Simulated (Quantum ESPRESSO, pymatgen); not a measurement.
# Ba2NiWO6: relaxed cells against the measured structure

A determination of Ba2NiWO6 (Kristallografiya 19 386 1974; from the Crystallography Open Database) has the symmetry Fm-3m by its coordinates and, in the standard setting, a = 8.0660 Å; the temperature isn't stated. Of 1 other database entry left by a screen for date, conditions and known doubts (one for each paper, copies merged, outliers from papers on other subjects dropped), 1 agrees within 0.3 % on the edges; its volume differs by -0.1 %. The calculations give a static lattice, without the thermal and zero-point expansion that the measured cell holds, so a cell somewhat smaller than measured can be the better one. The base settings aren't converged: a higher cutoff moves the PBEsol volume by +0.5 %. How near does each level of theory come, and at what cost?

Method: plane-wave DFT, scalar-relativistic, without spin-orbit coupling; levels PBEsol, LDA, vdW-DF-cx, PBEsol+U, rev-vdW-DF2 and PBEsol-D3(BJ), program as each step says, in Quantum ESPRESSO 7.5.

### Step 1. The starting structure

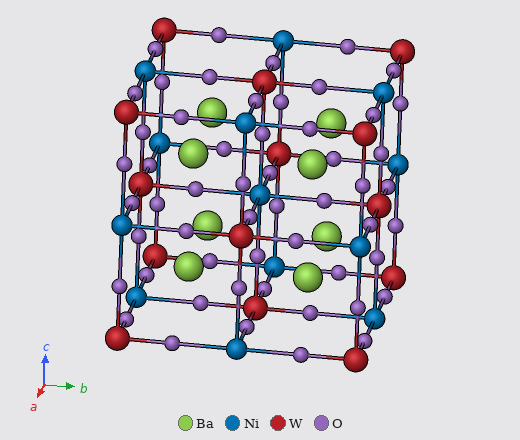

Start, viewed slightly off an axis; barium green, nickel blue, tungsten red, oxygen purple. This picture shows the conventional cell, with its axes. Some periodic images of atoms are drawn too.

### Step 2. PBEsol, the base run (Quantum ESPRESSO, GBRV 1.5 ultrasoft)

PBEsol is the base level; it sets the cell against which the other runs are read. The cutoff is 544 eV.

pw.in

```
&control
  calculation = 'vc-relax'
  pseudo_dir = './'
  outdir = './tmp'
  disk_io = 'none'
  tstress = .true.
  tprnfor = .true.
  forc_conv_thr = 3.89e-04
  etot_conv_thr = 1.0e-4
  nstep = 60
/
&system
  ibrav = 0
  nat = 10
  ntyp = 4
  ecutwfc = 40
  ecutrho = 240
  occupations = 'smearing'
  smearing = 'fd'
  degauss = 0.00367
  nspin = 2
  starting_magnetization(2) = 0.40
/
&electrons
  conv_thr = 5.0e-08
  mixing_beta = 0.4
  electron_maxstep = 120
/
&ions
/
&cell
  press_conv_thr = 0.15
/
ATOMIC_SPECIES
  Ba 137.327 ba_pbesol_v1.uspp.F.UPF
  Ni 58.693 ni_pbesol_v1.4.uspp.F.UPF
  W 183.840 w_pbesol_v1.2.uspp.F.UPF
  O 15.999 o_pbesol_v1.2.uspp.F.UPF
CELL_PARAMETERS angstrom
  0.00000000 4.03300000 4.03300000
  4.03300000 0.00000000 4.03300000
  4.03300000 4.03300000 0.00000000
ATOMIC_POSITIONS crystal
  Ba 0.25000000 0.25000000 0.25000000
  Ba 0.75000000 0.75000000 0.75000000
  Ni 0.50000000 0.50000000 0.50000000
  W 0.00000000 0.00000000 0.00000000
  O 0.77000000 0.23000000 0.23000000
  O 0.23000000 0.77000000 0.23000000
  O 0.23000000 0.77000000 0.77000000
  O 0.77000000 0.23000000 0.77000000
  O 0.23000000 0.23000000 0.77000000
  O 0.77000000 0.77000000 0.23000000
K_POINTS automatic
  6 6 6 0 0 0
```

The run is started by

```console
$ OMP_NUM_THREADS=1 mpirun -n 4 pw.x -nk 4 -in pw.in > pw.x.log
```

What it wrote:

```text
Program PWSCF v.7.5 starts

     This program is part of the open-source Quantum ESPRESSO suite
     for quantum simulation of materials; please cite
         "P. Giannozzi et al., J. Phys.:Condens. Matter 21 395502 (2009);
         "P. Giannozzi et al., J. Phys.:Condens. Matter 29 465901 (2017);
         "P. Giannozzi et al., J. Chem. Phys. 152 154105 (2020);
          URL
     in publications or presentations arising from this work. More details at

     Parallel version (MPI & OpenMP), running on       4 processor cores
     Number of MPI processes:                 4
     Threads/MPI process:                     1

     MPI processes distributed on     1 nodes
     118991 MiB available memory on the printing compute node when the environment starts

     Current dimensions of program PWSCF are:
     Max number of different atomic species (ntypx) = 10
     Max number of k-points (npk) =  40000
     Max angular momentum in pseudopotentials (lmaxx) =  4
     Message from routine setup:
     using ibrav=0 with symmetry is DISCOURAGED, use correct ibrav instead

     K-points division:     npool     =       4
     Subspace diagonalization in iterative solution of the eigenvalue problem:
     a serial algorithm will be used

     G-vector sticks info
     --------------------
     sticks:   dense  smooth     PW     G-vecs:    dense   smooth      PW
     Sum        1921    1285    379                55657    30395    4813

     Using Slab Decomposition

     bravais-lattice index     =            0
     lattice parameter (alat)  =      10.7781  a.u.
     unit-cell volume          =     885.3424 (a.u.)^3
     number of atoms/cell      =           10
     number of atomic types    =            4
     number of electrons       =        88.00
     number of Kohn-Sham states=           53
     kinetic-energy cutoff     =      40.0000  Ry
     charge density cutoff     =     240.0000  Ry
     scf convergence threshold =      5.0E-08
     mixing beta               =       0.4000
     number of iterations used =            8  plain     mixing
     energy convergence thresh.=      1.0E-04
     force convergence thresh. =      3.9E-04
     press convergence thresh. =      1.5E-01
     Exchange-correlation= SLA  PW   PSX  PSC
                           (   1   4  10   8   0   0   0)
     nstep                     =           60

     celldm(1)=  10.778097  celldm(2)=   0.000000  celldm(3)=   0.000000
     celldm(4)=   0.000000  celldm(5)=   0.000000  celldm(6)=   0.000000

     crystal axes: (cart. coord. in units of alat)
               a(1) = (   0.000000   0.707107   0.707107 )
               a(2) = (   0.707107   0.000000   0.707107 )
               a(3) = (   0.707107   0.707107   0.000000 )

     reciprocal axes: (cart. coord. in units 2 pi/alat)
               b(1) = ( -0.707107  0.707107  0.707107 )
               b(2) = (  0.707107 -0.707107  0.707107 )
               b(3) = (  0.707107  0.707107 -0.707107 )

     PseudoPot. # 1 for Ba read from file:
     ./ba_pbesol_v1.uspp.F.UPF
     Pseudo is Ultrasoft + core correction, Zval = 10.0
     Generated by new atomic code, or converted to UPF format
     Using radial grid of  907 points,  7 beta functions with:
                l(1) =   0
                l(2) =   0
                l(3) =   1
                l(4) =   1
                l(5) =   2
                l(6) =   2
                l(7) =   3
     Q(r) pseudized with  6 coefficients,  rinner =    1.700   1.700   1.700
                                                       1.700   1.700   1.700
                                                       1.700

     PseudoPot. # 2 for Ni read from file:
     ./ni_pbesol_v1.4.uspp.F.UPF
     Pseudo is Ultrasoft + core correction, Zval = 18.0
     Generated by new atomic code, or converted to UPF format
     Using radial grid of  865 points,  6 beta functions with:
                l(1) =   0
                l(2) =   0
                l(3) =   1
[...]
Q(r) pseudized with 10 coefficients,  rinner =    0.980   0.980   0.980
                                                       0.980   0.980

     PseudoPot. # 3 for W  read from file:
     ./w_pbesol_v1.2.uspp.F.UPF
     Pseudo is Ultrasoft + core correction, Zval = 14.0
     Generated by new atomic code, or converted to UPF format
     Using radial grid of  923 points,  8 beta functions with:
[...]
Q(r) pseudized with  6 coefficients,  rinner =    1.350   1.350   1.350
                                                       1.350   1.350   1.350
                                                       1.350

     PseudoPot. # 4 for O  read from file:
     ./o_pbesol_v1.2.uspp.F.UPF
     Pseudo is Ultrasoft + core correction, Zval =  6.0
     Generated by new atomic code, or converted to UPF format
     Using radial grid of  737 points,  5 beta functions with:
[...]
Q(r) pseudized with  8 coefficients,  rinner =    0.900   0.900   0.900
                                                       0.900   0.900

     atomic species   valence    mass     pseudopotential
     Ba               10.00   137.32700     Ba( 1.00)
     Ni               18.00    58.69300     Ni( 1.00)
[...]
site n.     atom                  positions (alat units)
         1        Ba     tau(   1) = (   0.3511986   0.3511986   0.3511986  )
         2        Ba     tau(   2) = (   1.0535957   1.0535957   1.0535957  )
         3        Ni     tau(   3) = (   0.7023971   0.7023971   0.7023971  )
         4        W      tau(   4) = (  -0.0000000   0.0000000   0.0000000  )
         5        O      tau(   5) = (   0.3389885   0.7023971   0.7023971  )
         6        O      tau(   6) = (   0.7023971   0.3389885   0.7023971  )
         7        O      tau(   7) = (   1.0658057   0.7023971   0.7023971  )
         8        O      tau(   8) = (   0.7023971   1.0658057   0.7023971  )
         9        O      tau(   9) = (   0.7023971   0.7023971   0.3389885  )
        10        O      tau(  10) = (   0.7023971   0.7023971   1.0658057  )

     number of k points=    16  Fermi-Dirac smearing, width (Ry)=  0.0037
     [... k-point list left out ...]

     Dense  grid:    54313 G-vectors     FFT dimensions: (  54,  54,  54)

     Smooth grid:    29627 G-vectors     FFT dimensions: (  45,  45,  45)

     Estimated max dynamical RAM per process >     207.90 MB

     Estimated total dynamical RAM >     752.03 MB

     Check: negative core charge=   -0.000004
     Generating pointlists ...

     Initial potential from superposition of free atoms

     starting charge      85.8720, renormalised to      88.0000

[...]
Starting wfcs are   76 randomized atomic wfcs

[...]
per-process dynamical memory:   120.8 Mb

     Self-consistent Calculation

[...]
c_bands:  1 eigenvalues not converged
[...]
total energy              =    -836.67947117 Ry
[...]
iteration # 12     ecut=    40.00 Ry     beta= 0.40
     Davidson diagonalization with overlap
     ethr =  7.24E-09,  avg # of iterations =  2.1

[...]
total cpu time spent up to now is      301.6 secs

     total energy              =    -836.67947178 Ry
     estimated scf accuracy    <       0.00000054 Ry

     total magnetization       =     2.00 Bohr mag/cell
     absolute magnetization    =     2.13 Bohr mag/cell

     iteration # 13     ecut=    40.00 Ry     beta= 0.40
     Davidson diagonalization with overlap
     ethr =  6.16E-10,  avg # of iterations =  3.7

[...]
total cpu time spent up to now is      305.3 secs

     total energy              =    -836.67947193 Ry
     estimated scf accuracy    <       0.00000003 Ry

     total magnetization       =     2.00 Bohr mag/cell
     absolute magnetization    =     2.13 Bohr mag/cell

     iteration # 14     ecut=    40.00 Ry     beta= 0.40
     Davidson diagonalization with overlap
     ethr =  3.69E-11,  avg # of iterations =  3.9

     negative rho (up, down):  1.194E-01 1.192E-01

     total cpu time spent up to now is      309.0 secs

     total energy              =    -836.67947196 Ry
     estimated scf accuracy    <          1.5E-09 Ry

     total magnetization       =     2.00 Bohr mag/cell
     absolute magnetization    =     2.13 Bohr mag/cell

     iteration # 15     ecut=    40.00 Ry     beta= 0.40
     Davidson diagonalization with overlap
     ethr =  1.66E-12,  avg # of iterations =  3.8

     negative rho (up, down):  1.194E-01 1.192E-01

     total cpu time spent up to now is      313.3 secs

     total energy              =    -836.67947197 Ry
     estimated scf accuracy    <          1.1E-09 Ry

     total magnetization       =     2.00 Bohr mag/cell
     absolute magnetization    =     2.13 Bohr mag/cell

     iteration # 16     ecut=    40.00 Ry     beta= 0.40
     Davidson diagonalization with overlap
     ethr =  1.21E-12,  avg # of iterations =  2.0

     negative rho (up, down):  1.194E-01 1.192E-01

     Magnetic moment per site  (integrated on atomic sphere of radius R)
[...]
atom   6 (R=0.134)  charge=  5.1300  magn=  0.0626
     atom   7 (R=0.134)  charge=  5.1300  magn=  0.0626
     atom   8 (R=0.134)  charge=  5.1300  magn=  0.0626
     atom   9 (R=0.134)  charge=  5.1300  magn=  0.0626
     atom  10 (R=0.134)  charge=  5.1300  magn=  0.0626

     total cpu time spent up to now is      316.9 secs

     End of self-consistent calculation
     [... eigenvalues left out ...]
     the Fermi energy is    12.3423 ev

!    total energy              =    -836.67947197 Ry
     estimated scf accuracy    <          4.9E-11 Ry
     smearing contrib. (-TS)   =      -0.00000316 Ry
     internal energy E=F+TS    =    -836.67946882 Ry

     The total energy is F=E-TS. E is the sum of the following terms:
     one-electron contribution =    -386.78839596 Ry
     hartree contribution      =     246.70337580 Ry
     xc contribution           =    -175.01887756 Ry
     ewald contribution        =    -521.57557109 Ry

     total magnetization       =     2.00 Bohr mag/cell
     absolute magnetization    =     2.13 Bohr mag/cell

     convergence has been achieved in  16 iterations

     negative rho (up, down):  1.194E-01 1.192E-01

     Forces acting on atoms (cartesian axes, Ry/au):

[...]
atom    6 type  4   force =    -0.00000000    0.00008180    0.00000000
     atom    7 type  4   force =    -0.00008180    0.00000000   -0.00000000
     atom    8 type  4   force =    -0.00000000   -0.00008180    0.00000000
     atom    9 type  4   force =    -0.00000000    0.00000000    0.00008180
     atom   10 type  4   force =    -0.00000000    0.00000000   -0.00008180

     Total force =     0.000200     Total SCF correction =     0.000003

     Computing stress (Cartesian axis) and pressure

     negative rho (up, down):  1.194E-01 1.192E-01
          total   stress  (Ry/bohr**3)                   (kbar)     P=       -1.78
  -0.00001213   0.00000000  -0.00000000           -1.78        0.00       -0.00
   0.00000000  -0.00001213   0.00000000            0.00       -1.78        0.00
  -0.00000000  -0.00000000  -0.00001213           -0.00       -0.00       -1.78

     Message from routine punch:
     Nothing written, as per user request (disk_io='none')

     [... timings left out ...]
=------------------------------------------------------------------------------=
   JOB DONE.
=------------------------------------------------------------------------------=
```

The job ended after 5.4 min (4 MPI ranks of Arm Neoverse V2, shared host; peak memory 1 GiB).

Relaxation path:

```csv
step,energy less that of the first step (eV),largest force (eV/Å),volume (Å³)
1,0.0000,3.5134,131.19
2,-0.6437,0.1241,136.42
3,-0.8151,0.1393,131.94
4,-0.8574,0.0830,128.35
5,-0.8582,0.0188,128.59
6,-0.8582,0.0004,128.59
7,-0.8409,0.0021,128.59
```

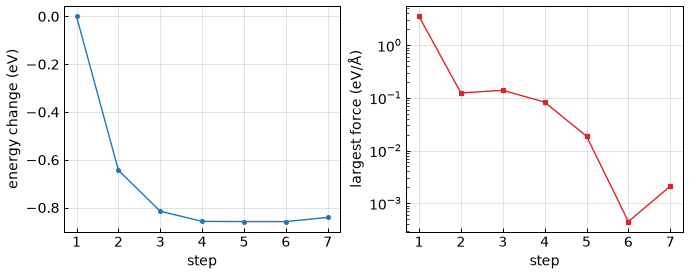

Energy and largest force along the relaxation.

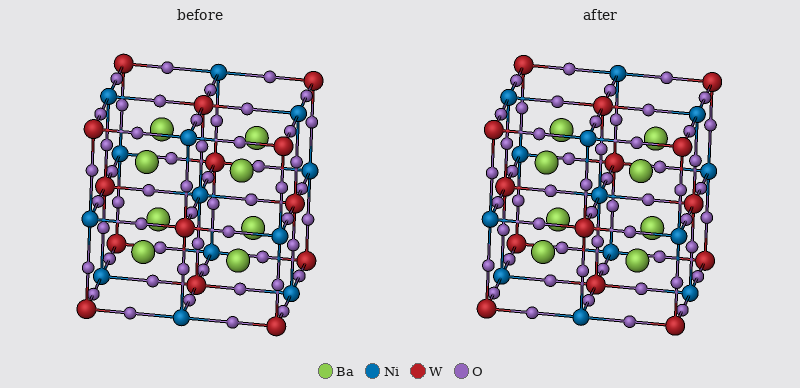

Before and after, at one scale.

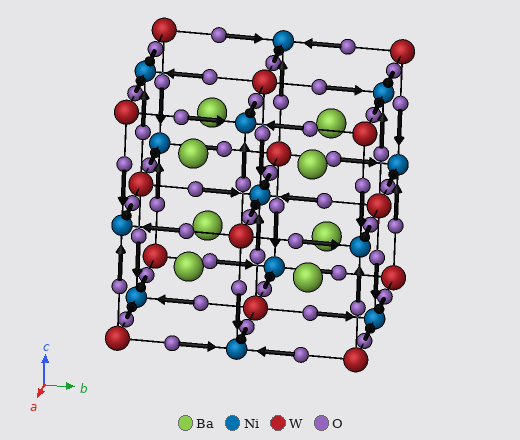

Displacements in the relaxation, exaggerated, measured against the changing cell; the longest in the cell stands for 0.09 Å. Some periodic images of atoms are drawn too.

```csv
"conventional cell, symmetrised",before,after,change
a (Å),8.066,8.012,-0.7 %
b (Å),8.066,8.012,-0.7 %
c (Å),8.066,8.012,-0.7 %
volume (Å³/atom),13.12,12.86,-2.0 %
```

The atoms that moved most (Å, as changes of fractional coordinates times the final cell):

```csv
atom,dx,dy,dz,length
O7,-0.091,0.000,0.000,0.091
O8,0.000,-0.091,0.000,0.091
O10,0.000,0.000,-0.091,0.091
O5,0.091,0.000,0.000,0.091
O9,0.000,0.000,0.091,0.091
O6,0.000,0.091,0.000,0.091
```

Final coordinates:

```xyz
10
Lattice="0.0000 4.0061 4.0061 4.0061 0.0000 4.0061 4.0061 4.0061 0.0000" Properties=species:S:1:pos:R:3 pbc="T T T"
Ba    2.0031    2.0031    2.0031
Ba    6.0092    6.0092    6.0092
Ni    4.0061    4.0061    4.0061
W     0.0000    0.0000    0.0000
O     1.9334    4.0061    4.0061
O     4.0061    1.9334    4.0061
O     6.0788    4.0061    4.0061
O     4.0061    6.0788    4.0061
O     4.0061    4.0061    1.9334
O     4.0061    4.0061    6.0788
```

Quantum ESPRESSO ends a cell relaxation with one calculation on a basis chosen anew, whose energy isn't comparable with those of the walk. The program keeps the symmetry of the start, so no distortion to lower symmetry was tested.

Conventional cell: a = 8.0123 Å (-0.67 %); volume 12.859 Å³ an atom; total moment 2.00 μB a primitive cell.

PBEsol: volume error -2.0 %. Part of it may come from the ferromagnetic order that the start imposes.

### Step 3. LDA

LDA binds too strongly as a rule, so it should give a small cell.

pw.in, as its differences from that of step 2:

```diff
@@ -34,6 +34,6 @@
 ATOMIC_SPECIES
-  Ba 137.327 ba_pbesol_v1.uspp.F.UPF
-  Ni 58.693 ni_pbesol_v1.4.uspp.F.UPF
-  W 183.840 w_pbesol_v1.2.uspp.F.UPF
-  O 15.999 o_pbesol_v1.2.uspp.F.UPF
+  Ba 137.327 ba_lda_v1.uspp.F.UPF
+  Ni 58.693 ni_lda_v1.4.uspp.F.UPF
+  W 183.840 w_lda_v1.2.uspp.F.UPF
+  O 15.999 o_lda_v1.2.uspp.F.UPF
 CELL_PARAMETERS angstrom
```

What it wrote:

```text
[banner, memory and clock lines left out]
Program PWSCF v.7.5 starts

          URL

     Message from routine setup:
     using ibrav=0 with symmetry is DISCOURAGED, use correct ibrav instead

     G-vector sticks info

     bravais-lattice index     =            0
     lattice parameter (alat)  =      10.7781  a.u.
     unit-cell volume          =     885.3424 (a.u.)^3
     number of atoms/cell      =           10
[...]
Computing stress (Cartesian axis) and pressure

     negative rho (up, down):  1.201E-01 1.199E-01
          total   stress  (Ry/bohr**3)                   (kbar)     P=       -3.86
[...]
-0.00000000  -0.00002621  -0.00000000           -0.00       -3.86       -0.00
  -0.00000000  -0.00000000  -0.00002621           -0.00       -0.00       -3.86

     Message from routine punch:
     Nothing written, as per user request (disk_io='none')

     [... timings left out ...]
[key lines of the parts left out:]
!    total energy              =    -837.70895254 Ry
total magnetization       =     2.00 Bohr mag/cell
the Fermi energy is    12.6515 ev
convergence has been achieved in  15 iterations
```

Elapsed: 5.1 min, on 4 MPI ranks; peak memory 0.95 GiB.

Conventional cell: a = 7.9341 Å (-1.63 %); volume 12.486 Å³ an atom; total moment 2.00 μB a primitive cell.

The last calculation, on a fresh basis, leaves -0.39 GPa. That residue limits the comparison, and a cutoff test may show a larger error.

LDA: volume error -4.8 %, against -2.0 % for PBEsol; the edges move by 0.98 % at most.

### Step 4. vdW-DF-cx

vdW-DF-cx is a nonlocal functional that holds dispersion in the density itself; it runs on the PBE potentials.

pw.in, as its differences from that of step 3:

```diff
@@ -20,2 +20,3 @@
   degauss = 0.00367
+  input_dft = 'vdw-df-cx'
   nspin = 2
@@ -34,6 +35,6 @@
 ATOMIC_SPECIES
-  Ba 137.327 ba_lda_v1.uspp.F.UPF
-  Ni 58.693 ni_lda_v1.4.uspp.F.UPF
-  W 183.840 w_lda_v1.2.uspp.F.UPF
-  O 15.999 o_lda_v1.2.uspp.F.UPF
+  Ba 137.327 ba_pbe_v1.uspp.F.UPF
+  Ni 58.693 ni_pbe_v1.4.uspp.F.UPF
+  W 183.840 w_pbe_v1.2.uspp.F.UPF
+  O 15.999 o_pbe_v1.2.uspp.F.UPF
 CELL_PARAMETERS angstrom
```

What it wrote:

```text
[banner, memory and clock lines left out]
Program PWSCF v.7.5 starts

          URL

     IMPORTANT: XC functional enforced from input :
     Exchange-correlation= VDW-DF-CX
                           (   1   4  27   0   1   0   0)
     Any further DFT definition will be discarded
     Please, verify this is what you really want

     Message from routine setup:
[...]
Message from routine punch:
     Nothing written, as per user request (disk_io='none')

     [... timings left out ...]
Note: The following floating-point exceptions are signalling: IEEE_UNDERFLOW_FLAG
Note: The following floating-point exceptions are signalling: IEEE_UNDERFLOW_FLAG
Note: The following floating-point exceptions are signalling: IEEE_UNDERFLOW_FLAG
Note: The following floating-point exceptions are signalling: IEEE_UNDERFLOW_FLAG
[key lines of the parts left out:]
!    total energy              =    -837.00993373 Ry
total magnetization       =     2.00 Bohr mag/cell
the Fermi energy is    12.2420 ev
convergence has been achieved in  16 iterations
```

Wall time 6.3 min (4 MPI ranks); peak memory 1.1 GiB.

Conventional cell: a = 8.0329 Å (-0.41 %); volume 12.958 Å³ an atom; total moment 2.00 μB a primitive cell.

vdW-DF-cx: volume error -1.2 %, against -2.0 % for PBEsol; the edges move by 0.26 % at most.

(Part 1 of 2 ends here.)

[Logs are printed without paths, hosts, clocks, repeated set-up lines and the standing remarks that a program may print on its own settings, such as how far it seeks lower states.]

[Hosts, paths, dates, database ids (printed as entryN), source tags and the programs' standing remarks are cut or masked in the printed files.]

[Quantum ESPRESSO's closing line is left out.]
